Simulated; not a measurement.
# Single-point calculation of ZrGe$_{53}$ (charge +1) (part 1 of 2)

System: ZrGe$_{53}$ (defect cell, 54 atoms in the cell, total charge +1).
Method: DFT PBE, scalar-relativistic, plane waves, PAW, spin-polarised.

The structure derives from an entry of the Crystallography Open Database.

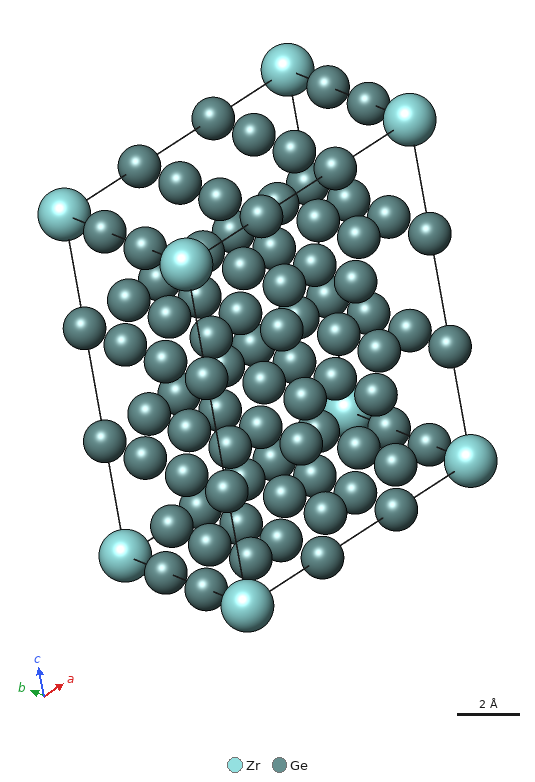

Figure 1. The structure as given in the input (spheres-only view of the cell of the calculation, seen slightly off an axis). An atom can appear more than once, as a periodic image.

## Input
```yaml
crystal:
  lattice:
    - [0.0, 8.48673, 8.48673]
    - [8.48673, 0.0, 8.48673]
    - [8.48673, 8.48673, 0.0]
  atoms:
    - { symbol: Zr, position: [-0.0002090921, 0.0002367985, -1.34249e-05], spin: 0.2 }
    - { symbol: Ge, position: [-0.0012373, -0.0008310519, 0.3357070814] }
    - { symbol: Ge, position: [-0.0013689274, -0.0008651772, 0.6668607707] }
    - { symbol: Ge, position: [-0.001231008, 0.3359077743, -0.0011771624] }
    - { symbol: Ge, position: [0.0009621271, 0.3332893675, 0.3329699034] }
    - { symbol: Ge, position: [-0.0012179023, 0.3359148996, 0.6664642585] }
    - { symbol: Ge, position: [-0.0013496222, 0.6670473351, -0.0011198466] }
    - { symbol: Ge, position: [-0.0012500485, 0.6669760121, 0.3354833763] }
    - { symbol: Ge, position: [-0.0003599932, 0.6669833023, 0.6667265299] }
    - { symbol: Ge, position: [0.3351899435, -0.0009487161, -0.0011645732] }
    - { symbol: Ge, position: [0.3327261136, 0.0013125485, 0.3330547882] }
    - { symbol: Ge, position: [0.3354618446, -0.0009594612, 0.6665984746] }
    - { symbol: Ge, position: [0.3327500107, 0.3331216127, 0.0011488817] }
    - { symbol: Ge, position: [0.3329840606, 0.3330989932, 0.3329036697] }
    - { symbol: Ge, position: [0.3332674817, 0.3336380575, 0.6664910442] }
    - { symbol: Ge, position: [0.335612175, 0.666582381, -0.0011383766] }
    - { symbol: Ge, position: [0.3332621213, 0.6667811564, 0.3333632306] }
    - { symbol: Ge, position: [0.3332621362, 0.6667316418, 0.666577367] }
    - { symbol: Ge, position: [0.6661431162, -0.0008163941, -0.0010799515] }
    - { symbol: Ge, position: [0.666607139, -0.0009065466, 0.3355064654] }
    - { symbol: Ge, position: [0.6665656785, 3.7748e-05, 0.6667292948] }
    - { symbol: Ge, position: [0.6667473177, 0.3356664423, -0.0012326433] }
    - { symbol: Ge, position: [0.6665312333, 0.3336464435, 0.3333508085] }
    - { symbol: Ge, position: [0.6663511114, 0.3336864198, 0.6665254446] }
    - { symbol: Ge, position: [0.6665870707, 0.6669957276, -0.000269757] }
    - { symbol: Ge, position: [0.6663387402, 0.6668656829, 0.3333848845] }
    - { symbol: Ge, position: [0.666578517, 0.6669438531, 0.6666974494] }
    - { symbol: Ge, position: [0.0875585184, 0.0882881751, 0.0880989701], spin: 0.2 }
    - { symbol: Ge, position: [0.0821365589, 0.0826777465, 0.4178234814] }
    - { symbol: Ge, position: [0.0878699128, 0.0883243265, 0.7360485464], spin: 0.2 }
    - { symbol: Ge, position: [0.0821474197, 0.4180105913, 0.0823517255] }
    - { symbol: Ge, position: [0.0823702702, 0.4179515005, 0.417464442] }
    - { symbol: Ge, position: [0.0833971569, 0.4168100289, 0.749900467] }
    - { symbol: Ge, position: [0.088014609, 0.7363091826, 0.0878773948], spin: 0.2 }
    - { symbol: Ge, position: [0.0833792826, 0.7502459714, 0.4165366903] }
    - { symbol: Ge, position: [0.0833760671, 0.7501862962, 0.7499643531] }
    - { symbol: Ge, position: [0.4171603779, 0.0825323077, 0.0824341511] }
    - { symbol: Ge, position: [0.4175835982, 0.0825145558, 0.4175883411] }
    - { symbol: Ge, position: [0.4163791219, 0.0837505931, 0.7499014595] }
    - { symbol: Ge, position: [0.4177120382, 0.4175942445, 0.0823115456] }
    - { symbol: Ge, position: [0.4163351279, 0.416570898, 0.416272111] }
    - { symbol: Ge, position: [0.4161397366, 0.4165184756, 0.7509345727] }
    - { symbol: Ge, position: [0.4163951293, 0.7500998958, 0.0834774905] }
    - { symbol: Ge, position: [0.4161234364, 0.7511110581, 0.4163686332] }
    - { symbol: Ge, position: [0.4164109125, 0.7500837421, 0.7499448822] }
    - { symbol: Ge, position: [0.7358627467, 0.0880609619, 0.0879174711], spin: 0.2 }
    - { symbol: Ge, position: [0.7498597469, 0.0837663906, 0.4165421718] }
    - { symbol: Ge, position: [0.7496671629, 0.0838181916, 0.750012012] }
    - { symbol: Ge, position: [0.7498713778, 0.4168094755, 0.0834640088] }
    - { symbol: Ge, position: [0.7507553949, 0.4166670141, 0.4163153916] }
    - { symbol: Ge, position: [0.7498452086, 0.4167771438, 0.7498232394] }
    - { symbol: Ge, position: [0.7496992489, 0.7502717502, 0.0835147918] }
    - { symbol: Ge, position: [0.7498052583, 0.7501606173, 0.4165148588] }
    - { symbol: Ge, position: [0.7498430164, 0.7502401162, 0.7499366585] }
magnetization:
  spin_polarized: true
total_charge: 1
basis:
  ecutwfc: 420
  fft_grid_basis: typed
kpoints:
  mp_grid: { grid: [1, 1, 1] }
hamiltonian:
  xc: pbe
  pseudopotentials: { kind: paw }
scf:
  occupations: { method: gaussian, width: 0.05 }
output:
  forces: true
  stress: false
  eigenvalues: true
  bader: true
  write_density: true
  volumetric_format: npy
  populations: true
```

Run on 8 threads of Intel Xeon (Granite Rapids), 32 GiB of memory available, shared host.

Launch command:
```bash
dft run input.yaml --threads 8 --pin off --max-ram 16384MiB --backend cpu --events-out ev --progress --plain --runs-dir out
```

## The program's output
```
Engine: dft, x86_64-unknown-linux-gnu
Pseudopotentials: kind: paw
Pseudopotential: Zr, paw, valence charge 12, recommended cutoff 420 eV (normal), Zr.paw
Pseudopotential: Ge, paw, valence charge 14, recommended cutoff 420 eV (normal), Ge.paw
Functional definition: PBE
  parameter kappa = 0.804
  parameter beta = 0.06672455060314922
  exchange = pbe_x(kappa = kappa, mu = beta*pi^2/3)
  correlation = pbe_c(beta = beta)
Crystal: 54 atoms, lattice volume = 1222.506 Å³
Basis set: ecut = 420 eV, 23973 PW (Γ), exchange–correlation on 162×162×162 points (8 copies of the dense FFT grid, shifted against one another)
Bands: 453, of which v1, the nominal top of the filled ones, is band 377 counted from 1 (376 counted from 0)
Symmetry: 1 space group operations
Space group: P1 (ITA 1), of the structure as read, at distance tolerance 1.1e-4 Å
Magnetic group: BNS 1.1 (UNI 1), of the structure as read, at distance tolerance 1.1e-4 Å
k-points: 1
Non-local potential: Zr, projectors of the file, l = 0: 3, l = 1: 2, l = 2: 2, l = 3: 2
Non-local potential: Ge, projectors of the file, l = 0: 2, l = 1: 2, l = 2: 3, l = 3: 1
PAW form: soft (Blöchl's): semilocal exchange-correlation on the pseudo side does not see the compensation charge
PAW one-centre angular grid: Zr, 590 points (default); XC on 64 Gauss nodes
PAW one-centre angular grid: Ge, 590 points (default); XC on 64 Gauss nodes
Initial density: superposition of atomic densities (chi_scale 0.1, normalization cell, long waves kept (reshape's long-wave potential 0.17 eV rms))
Starting moments: Σ|m| = 1 μB on 5 of 54 sites
Initial wavefunctions: pseudopotential atomic-orbital guess
Functional: x = pbe(κ = 0.804, μ = 0.2195149727645171), c = pbe(β = 0.06672455060314922)
SCF iter   1: F=—  HF=-231801.844269 eV  |F-HF|=—  |Δ(HF+E_count)|=         —  Δρ=2.18e-2 (↑2.17e-2 ↓2.18e-2)  dr2=6.19e1  dr2_m=9.46e-3  M=0.526 μB ∫|m|=0.536 μB  β_m=0.30  ethr=3.10e-3  ⟨swp⟩=5.0  Hψ=3520  notcnv=0  defer=62
Mixer restart at iter 1: flushing history
preconditioner: auto → Resta (q_TF=auto, 2.517 Å⁻¹)  ε∞=2.7  [insulator: Δε(μ)=0.061 eV  Ē_g=22.311 eV  σ=0.050 eV  W_gap=0.60  n_scr=330 (ndim 8)  ℏωp=29.0 eV  f_vac=0.000  D(μ)=61.61/eV (n_scr^D=536)  ε∞_Penn≈2.7]
spin=Collinear: Resta preconditioning applied to the charge; magnetization (m = ρ↑ − ρ↓) channel mixes plain (no charge-response kernel on spin).
SCF iter   2: F=—  HF=-231803.944737 eV  |F-HF|=—  |Δ(HF+E_count)|=    2.10e0  Δρ=1.58e-2 (↑1.58e-2 ↓1.57e-2)  dr2=1.20e1  dr2_m=9.50e-3  M=0.271 μB ∫|m|=0.299 μB  β_m=0.34  ethr=3.10e-3  ⟨swp⟩=2.0  Hψ=1808  notcnv=0  defer=124
SCF iter   3: F=—  HF=-231804.662775 eV  |F-HF|=—  |Δ(HF+E_count)|=   7.18e-1  Δρ=1.13e-2 (↑1.13e-2 ↓1.13e-2)  dr2=5.96e0  dr2_m=4.97e-3  M=0.192 μB ∫|m|=0.221 μB  β_m=0.34  ethr=1.59e-3  ⟨swp⟩=1.0  Hψ=1042  notcnv=0  defer=130
SCF iter   4: F=—  HF=-231805.756139 eV  |F-HF|=—  |Δ(HF+E_count)|=    1.09e0  Δρ=5.49e-3 (↑5.40e-3 ↓5.49e-3)  dr2=1.59e0  dr2_m=8.48e-4  M=0.117 μB ∫|m|=0.136 μB  β_m=0.58  ethr=7.91e-4  ⟨swp⟩=2.0  Hψ=1016  notcnv=0  defer=130
SCF iter   5: F=—  HF=-231806.084020 eV  |F-HF|=—  |Δ(HF+E_count)|=   3.28e-1  Δρ=1.01e-3 (↑1.01e-3 ↓9.22e-4)  dr2=8.30e-2  dr2_m=9.11e-5  M=0.043 μB ∫|m|=0.049 μB  β_m=0.68  ethr=2.12e-4  ⟨swp⟩=2.0  Hψ=1142  notcnv=0  defer=130
SCF iter   6: F=—  HF=-231806.121396 eV  |F-HF|=—  |Δ(HF+E_count)|=   3.74e-2  Δρ=4.06e-4 (↑4.06e-4 ↓3.83e-4)  dr2=8.92e-3  dr2_m=9.69e-6  M=0.031 μB ∫|m|=0.033 μB  β_m=0.76  ethr=1.10e-5  ⟨swp⟩=2.0  Hψ=1737  notcnv=0  defer=130
SCF iter   7: F=—  HF=-231806.134305 eV  |F-HF|=—  |Δ(HF+E_count)|=   1.29e-2  Δρ=1.08e-4 (↑1.08e-4 ↓1.05e-4)  dr2=6.89e-4  dr2_m=9.02e-7  M=0.019 μB ∫|m|=0.020 μB  β_m=0.84  ethr=1.19e-6  ⟨swp⟩=2.0  Hψ=1727  notcnv=0  defer=130
SCF iter   8: F=—  HF=-231806.135586 eV  |F-HF|=—  |Δ(HF+E_count)|=   1.28e-3  Δρ=3.88e-5 (↑3.88e-5 ↓3.81e-5)  dr2=7.54e-5  dr2_m=2.39e-7  M=0.010 μB ∫|m|=0.011 μB  β_m=0.72  ethr=9.15e-8  ⟨swp⟩=2.0  Hψ=1655  notcnv=0  defer=130
SCF iter   9: F=—  HF=-231806.135607 eV  |F-HF|=—  |Δ(HF+E_count)|=   2.10e-5  Δρ=1.61e-5 (↑1.61e-5 ↓1.52e-5)  dr2=1.28e-5  dr2_m=1.68e-7  M=0.008 μB ∫|m|=0.008 μB  β_m=0.77  ethr=1.00e-8  ⟨swp⟩=2.0  Hψ=1652  notcnv=0  defer=130
SCF iter  10: F=—  HF=-231806.135591 eV  |F-HF|=—  |Δ(HF+E_count)|=   1.59e-5  Δρ=5.90e-6 (↑5.80e-6 ↓5.90e-6)  dr2=3.45e-6  dr2_m=5.91e-8  M=0.005 μB ∫|m|=0.005 μB  β_m=0.73  ethr=1.69e-9  ⟨swp⟩=2.0  Hψ=1660  notcnv=0  defer=130
SCF iter  11: F=—  HF=-231806.135593 eV  |F-HF|=—  |Δ(HF+E_count)|=   2.28e-6  Δρ=2.40e-6 (↑2.40e-6 ↓2.26e-6)  dr2=2.46e-7  dr2_m=2.97e-8  M=0.004 μB ∫|m|=0.004 μB  β_m=0.72  ethr=4.58e-10  ⟨swp⟩=2.0  Hψ=1658  notcnv=0  defer=130
SCF iter  12: F=-231806.135593 eV  HF=-231806.135593 eV  |F-HF|=3.98e-8  |Δ(HF+E_count)|=   4.06e-7  Δρ=1.23e-6 (↑1.23e-6 ↓1.16e-6)  dr2=3.35e-8  dr2_m=1.24e-8  M=0.003 μB ∫|m|=0.003 μB  ethr=1.33e-11  ⟨swp⟩=9.5  Hψ=4569  notcnv=0
SCF 1 converged in 12 iterations: F = -231806.135593 eV  dr2 = 3.35e-8
  greatest PAW one-centre occupation: 0.998 electrons in one spin orbital (limit 2), on the Ge atom at site 18 (counted from 0), in its partial waves of l = 2
```

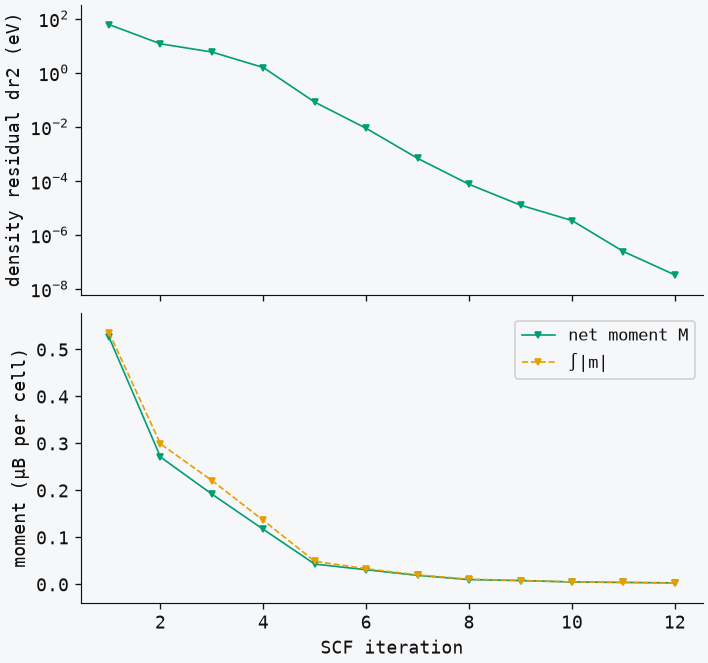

Figure 2. Convergence of the self-consistent field: density residual dr2 and magnetic moment against the SCF iteration. The residual falls at every step. The net moment goes from 0.5 to 0.0 μB per cell, and ∫|m| falls to zero.

```
iteration 12: the least curvature of the free energy that was read at this close is 0.370 (0.446 in the run's own bands): not negative
WARN: the starting moments were not kept: the SCF closed with an absolute magnetisation of 2.6e-3 μB, where they sum to 1 μB in size (5 sites). That is at most 0.1 of that sum. Measured as dr2_m measures the in/out step, that magnetisation stands 3.6e-8 eV from none, at or under the dr2_threshold of 1.0e-7 eV: it is no larger than a step whose dr2_m would equal this threshold. The system may hold no moment; this SCF shows only that its start led to no more than that. To try another start: raise the starting moments (crystal.atoms[].spin, magnetization.per_species, magnetization.initial_magnetization, or on a non-collinear deck that types none of these the spinor_matrix: blocks that start its atoms; where the total moment is fixed, keep their sum and leave initial_magnetization as it is; typed ones take the place of any that the run laid by itself, positive ones on a crystal's lanthanoids without a Hubbard term where scf.initial_density.shell_occupations: [] is typed) or, if the notice of its spin-set hold's release reads "site moments contracting" or "site moments show no strong build", lengthen the hold (scf.mixing.spin_hold: { on: { confirm: 4 } }). Each may lead to a state that holds a moment. A second SCF, from the converged charge density, with the starting moments and any scf.initial_density.shell_occupations laid on it anew, would have followed, and was not run: the deck does not ask for one (magnetization.retry_lost_moments is false, the default). To let it run, set magnetization.retry_lost_moments: true and run the deck again, where that key's refused combinations let it; where memory then withholds it, that run's warning says so.
SCF converged after 12 iterations
Magnetization: 0.0025 μB (376.5013 up, 376.4987 down)
Absolute magnetization: 0.0027 μB (∫|ρ↑−ρ↓|, with the PAW one-centre terms)
Spin contamination: 0.0000 ħ² per cell (⟨S²⟩ above its minimum at these occupations)
Per-site moments (μB) at R_I (Å): [(0.00010027567768199061, 1.0668878369065482), (1.5648670395006747e-5, 1.00243203291955), (1.5686278075946416e-5, 1.0025860341039707), (1.563490308348792e-5, 1.0025126590819435), (3.676647015924508e-5, 1.011422765860566), (1.5674285542881114e-5, 1.0023853536953449), (1.5668429383039097e-5, 1.0025979999851535), (1.5664781458709792e-5, 1.0025090938745236), (2.226927279695194e-5, 1.009766427951621), (1.5679710671982285e-5, 1.0026629820028619), (3.677001307628513e-5, 1.0114016078392303), (1.5728802925433256e-5, 1.0024234426284717), (3.677799183895792e-5, 1.0114533355854858), (3.674494652829691e-5, 1.011360830379083), (3.355098361918841e-5, 1.0100629978170308), (1.5685132236345138e-5, 1.0023804677892463), (3.3580974332410983e-5, 1.0101136922862868), (3.355355878761436e-5, 1.0100551937552091), (1.5706286111482517e-5, 1.0023691280748948), (1.5712103260247227e-5, 1.002458274009446), (2.2239540767013666e-5, 1.0097690113764932), (1.5676926221575084e-5, 1.0025600858212176), (3.354490982576665e-5, 1.0101022488324147), (3.353321779343325e-5, 1.0100548955762798), (2.2276152740410402e-5, 1.0097526236860206), (3.355037313384348e-5, 1.0100622114094193), (2.22165593597394e-5, 1.0097784445718883), (5.359544315732459e-6, 1.00243203291955), (1.7044452320209135e-5, 1.0065480402818499), (5.319176804187037e-6, 1.0023853536953449), (1.7034722647688485e-5, 1.006593105051005), (1.7023737452796013e-5, 1.006552541963702), (2.637785788171952e-5, 1.0062747300597956), (5.3189621231298715e-6, 1.0023804677892463), (2.637737774698837e-5, 1.0062792882599245), (2.6348261886498726e-5, 1.0062456743637238), (1.7048121702449374e-5, 1.0064819574889834), (1.7081794466870913e-5, 1.0065927424491645), (2.6442071612555253e-5, 1.006307756835052), (1.704193334719596e-5, 1.0065040494752995), (3.1439130519788935e-5, 1.011360830379083), (3.149305923495464e-5, 1.0113900545680274), (2.6382983344106608e-5, 1.006253923151275), (3.146070204928427e-5, 1.0113897637112959), (2.645091201064719e-5, 1.0062550507408206), (5.32836269441721e-6, 1.0023691280748948), (2.6439135871139943e-5, 1.0061977864483667), (2.6413138907811095e-5, 1.0062216962653108), (2.6364041281807214e-5, 1.0061747552878257), (3.147230750479288e-5, 1.0113995278758343), (2.6444278031835178e-5, 1.0063360831874089), (2.6361362290761566e-5, 1.0062362464961672), (2.644334347785743e-5, 1.0063157020751683), (2.684679580399251e-5, 1.0097526236860206)]
Free energy (F): -231806.135593 eV
Harris-Foulkes:  -231806.135593 eV  (|F-HF|=3.98e-8)
Internal energy: -231806.082592 eV  (E = F + TS)
E sigma→0 (E₀):  -231806.109093 eV
```

Cost: the run behind this (54 atoms in its input) took 2.1 min on 8 threads of Intel Xeon 6975P-C (Granite Rapids). The machine was shared with other jobs. The program was a development build.
